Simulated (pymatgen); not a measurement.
# X-ray and neutron powder patterns of EuNi₂As₂

EuNi₂As₂, tetragonal, space group I4/mmm (No. 139), with a = 4.087 Å and c = 10.127 Å (computed by DFT). Both patterns were computed from this one structure by kinematic theory, for Cr Kα radiation (2.2910 Å) and neutrons of 1.1545 Å (nuclear scattering alone). The axis Q = 4π sin θ/λ doesn’t depend on the wavelength, so lines of the same planes stand at the same place.

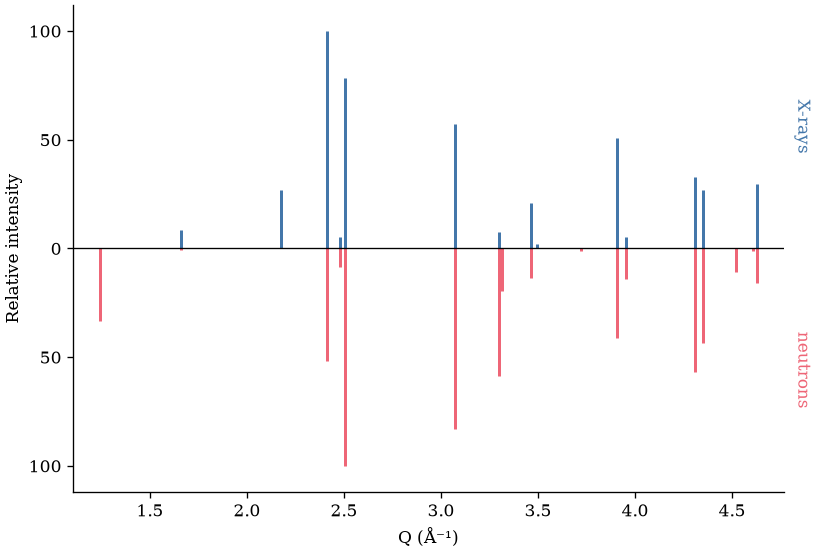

In the range that both cover, (103) (d = 2.603 Å) is the strongest line with X-rays and (112) (d = 2.510 Å) with neutrons. (114) goes from 8 % with X-rays to 59 % with neutrons. (103) goes from 100 % with X-rays to 52 % with neutrons. X-rays scatter from electrons, so Eu with 63 of them outweighs Ni with 28, and the atoms' scattering falls off towards high Q. Neutrons scatter from nuclei, without such a fall-off, and with scattering lengths that have nothing to do with the number of electrons: 7.2 fm for Eu, 6.6 fm for As and 10.3 fm for Ni. Both patterns are scaled to their strongest line in the range shown; lines under about 1 % are missing.

What the underlying runs cost (pymatgen, EuNi2As2), all on 1 thread of AMD EPYC 7R43 (Zen 3), shared host:

| run | wall time |
| --- | --- |
| X-ray powder pattern | 2.4 s |
| neutron powder pattern | 2.5 s |
